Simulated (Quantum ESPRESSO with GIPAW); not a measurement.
# Reading a 19F spectrum of YF3

A crystal of composition YF3 (one database entry, not always the ambient form) has the 19F spectrum and parameters below, calculated by GIPAW (PBEsol; shifts against CFCl3, scatter of the reference line 7 ppm; spans on the shift scale).

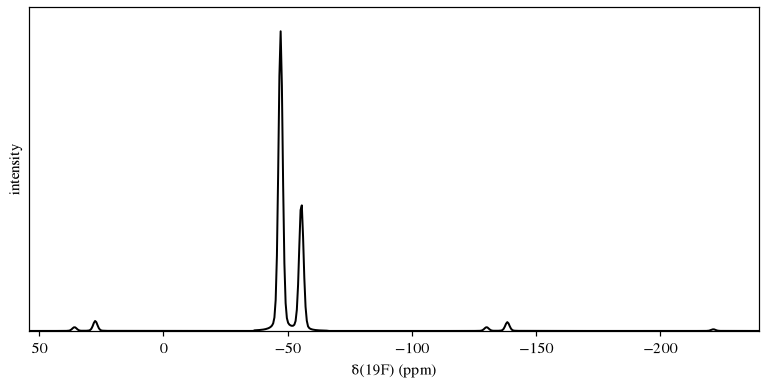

Simulated spectrum: 19F MAS at 62.5 kHz, 18.8 T (753.5 MHz), lines broadened by 2 ppm; rigid lattice, with dipolar and J couplings left out. Lines over 1.5 % of the strongest (ppm: area): 27.5: 0.03, -47.1: 1.00, -55.5: 0.44, -138.4: 0.03.

| line | δ_iso (ppm) | relative area | span (ppm) | skew |
| --- | --- | --- | --- | --- |
| A | -47.1 | 2 | 62.9 | 0.00 |
| B | -55.5 | 1 | 143.4 | 0.28 |

**Question.** What do these values say of the surroundings and site symmetry of F?

The areas settle A and B, whose multiplicities are unique. The structure behind these values (space group Pnma; other structures could give like values):

| line | surroundings | neighbours | bonds (Å) | site symmetry |
| --- | --- | --- | --- | --- |
| A | bound to Y3 | 3 | 2.29 to 2.30 | 1 |
| B | bound to Y3 | 3 | 2.28 to 2.54 | m |

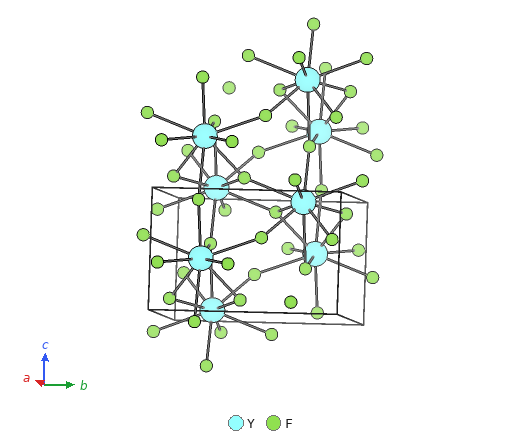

The structure (yttrium teal, fluorine green). Bonds to atoms that aren't drawn are left out. 1×1×2 cells are drawn. Some periodic images of atoms are drawn too.

Measured cost of this study's runs, whether or not they are used above (PBEsol, YF3, 16 atoms, k-mesh 2×2×3, cutoff 55 Ry), all on 4 MPI ranks of Arm Neoverse V1, shared host:

| program | run | wall time |
| --- | --- | --- |
| Quantum ESPRESSO | SCF | 44 s |
| Quantum ESPRESSO's gipaw.x | NMR shieldings | 2.5 min |

Each time is that of one step. Some steps read the files of earlier runs, which need not all be listed here.

[Hosts, paths, dates, database ids (printed as entryN), source tags and the programs' standing remarks are cut or masked in the printed files.]

[This study's Quantum ESPRESSO runs used a patched development version (8.0dev).]
